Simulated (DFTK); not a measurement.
System: LiO, space group P4/mmm (No. 123).

Input file:
```
using DFTK
using PseudoPotentialData
using Unitful, UnitfulAtomic
using LinearAlgebra, Printf
include("save.jl")
disable_threading()

# lattice vectors are the columns
lattice = austrip(1u"Å") * [      2.671606            0.0            0.0;
                      0.0       2.671606            0.0;
                      0.0            0.0       2.131882]
symbols   = [:O, :Li]
positions = [[0.5, 0.5, 0.5],
             [0.0, 0.0, 0.0]]
pseudopotentials = PseudoFamily("dojo.nc.sr.pbesol.v0_4_1.standard.upf")
elements = Dict(s => ElementPsp(s, pseudopotentials) for s in unique(symbols))
atoms    = [elements[s] for s in symbols]

build_model(lattice, positions; symmetries=true) =
    model_DFT(lattice, atoms, positions;
              functionals=PBEsol(),
              temperature=austrip(0.05u"eV"),
              smearing=Smearing.FermiDirac(),
              symmetries)
Ecut  = 42.0  # hartree
kgrid = [10, 10, 12]
tol   = 1e-6
to_GPa = ustrip(uconvert(u"GPa", 1u"hartree/bohr^3"))

results["points"] = []
for scale in [0.94, 0.96, 0.98, 1.0, 1.02, 1.04, 1.06]
    println("\n=== scale = ", scale)
    model = build_model(cbrt(scale) * lattice, positions)
    basis = PlaneWaveBasis(model; Ecut, kgrid)
    t0 = time()
    scfres = self_consistent_field(basis;
                                   tol,
                                   nbandsalg=AdaptiveBands(model; n_bands_converge=9))
    seconds = time() - t0
    @printf "SCF: %d iterations, %.1f s\n" scfres.n_iter seconds
    forces = compute_forces_cart(scfres)
    stress = compute_stresses_cart(scfres)
    @printf "V = %.5f Å^3  F = %.8f Ha  max force = %.5f eV/Å  p = %.4f GPa\n" ustrip(auconvert(u"Å^3", model.unit_cell_volume)) scfres.energies.total ustrip(auconvert(u"eV/Å", maximum(norm, forces))) (-tr(stress) / 3 * to_GPa)
    push!(results["points"], save_scf!(scfres; forces, stress, d=Dict{String,Any}("seconds" => seconds, "n_matvec" => get(scfres, :n_matvec, 0))))
end

# third-order Birch-Murnaghan fit in x = V^(-2/3)
V = [0.94, 0.96, 0.98, 1.0, 1.02, 1.04, 1.06] * abs(det(lattice))
E = [p["total"] for p in results["points"]]
x = V .^ (-2 / 3)
c = [x .^ 0 x x .^ 2 x .^ 3] \ E
Δ = c[3]^2 - 3c[2] * c[4]
if Δ > 0
    x0 = (-c[3] + sqrt(Δ)) / 3c[4]
    B0 = 4 / 9 * x0^(7 / 2) * (2c[3] + 6c[4] * x0)
    @printf "V0 = %.4f Å^3  B0 = %.2f GPa\n" ustrip(auconvert(u"Å^3", x0^(-3 / 2))) B0 * to_GPa
end
```

Command:
```bash
julia --threads=1 run.jl
```

How it was computed, with DFTK 0.8.2: plane-wave DFT, no spin polarisation; energies at scaled volumes of the given cell, shape and fractions fixed, counted from the fit's minimum, third-order Birch-Murnaghan fit. Level: PBEsol.

- k mesh: 10×10×12
- occupations: Fermi–Dirac
- smearing width: 0.05 eV
- potentials: dojo.nc.sr.pbesol.v0_4_1.standard
- wave cutoff: 1143 eV

Predict the energy against volume. The volume takes the values 7.1516, 7.3038, 7.4560, 7.6081, 7.7603, 7.9125, 8.0646 Å³/atom.

A third-order Birch–Murnaghan fit gives V0 = 7.15 Å³/atom, B0 = 106 GPa and B′ = 4.2. The energy rises from 0.00 meV/atom at volume 7.1516 Å³/atom to 31.03 meV/atom at 8.0646 Å³/atom.

```tsv
volume (Å³/atom)	energy (meV/atom)
7.1516	0.00
7.3038	1.00
7.4560	3.91
7.6081	8.54
7.7603	14.71
7.9125	22.25
8.0646	31.03
```

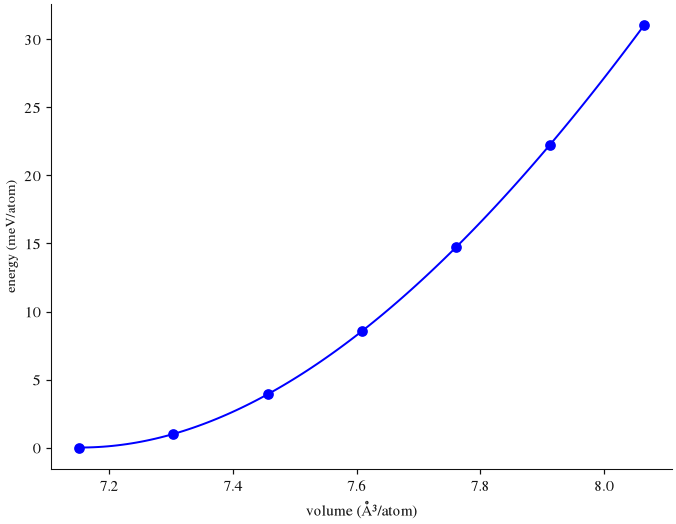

Note: the fit and the printed pressures don't fully agree, or the minimum lies near the end of the range; shape and atomic fractions are frozen while scaling, which makes layered, chain and framework solids too stiff.

The PBEsol equation of state behind this (2 atoms in its input) needed 6.1 min of wall time on one thread of AMD EPYC 9R45 (Zen 5). The host was shared with other jobs, which can slow a run.
